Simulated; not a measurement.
# Match the bands to the compounds

AgCl and AgBr in one structure type (Fm3̄m), both from a PBE calculation with spin–orbit coupling by the program. They differ in one element alone, Cl and Br, which stand in one column of the periodic table. Each panel has its zero at its own valence-band top.

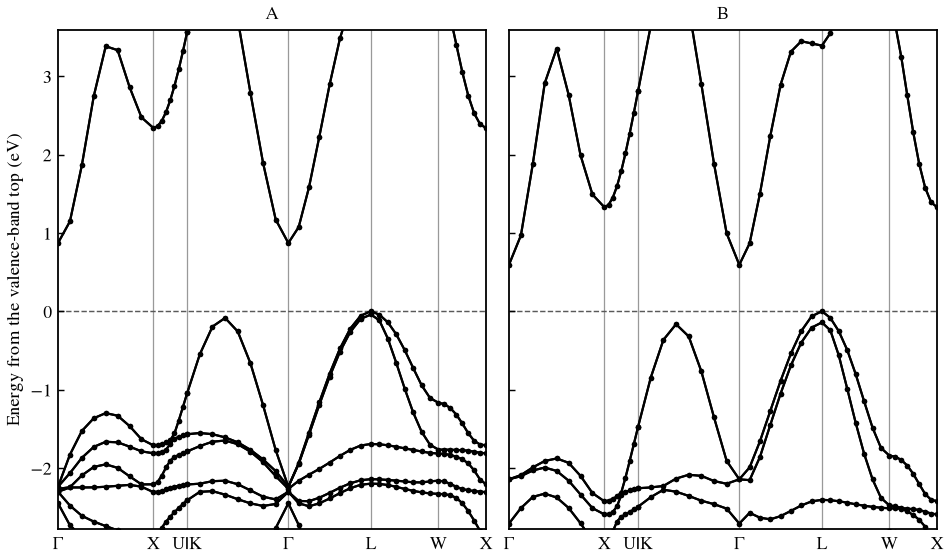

**Which panel shows which compound? The gap falls down the column in these runs.**

A is AgCl and B is AgBr.

| compound | a (Å) | gap on the path (eV) | kind | valence top | conduction bottom |
| --- | --- | --- | --- | --- | --- |
| AgCl | 5.55 | 0.87 | indirect | L | Γ |
| AgBr | 5.58 | 0.59 | indirect | L | Γ |

Both gaps are indirect on this path. Spin–orbit coupling is included.

Run times and hardware (PBE, spin-orbit, 2 atoms, cutoff 420 eV), on shared hosts:

| run | formula | k-mesh | dense mesh | hardware | wall time |
| --- | --- | --- | --- | --- | --- |
| SCF | AgCl | 8×8×8 | – | 4 threads of Arm Neoverse V1 | 2.6 s |
| SCF, dense-mesh levels and bands, from a saved state | AgCl | 8×8×8 | 14×14×14 | 4 threads of Arm Neoverse V1 | 14 s |
| SCF | AgBr | 10×10×10 | – | 2 threads of Arm Neoverse V2 | 5.6 s |
| SCF, dense-mesh levels and bands, from a saved state | AgBr | 10×10×10 | 18×18×18 | 2 threads of Arm Neoverse V2 | 34 s |
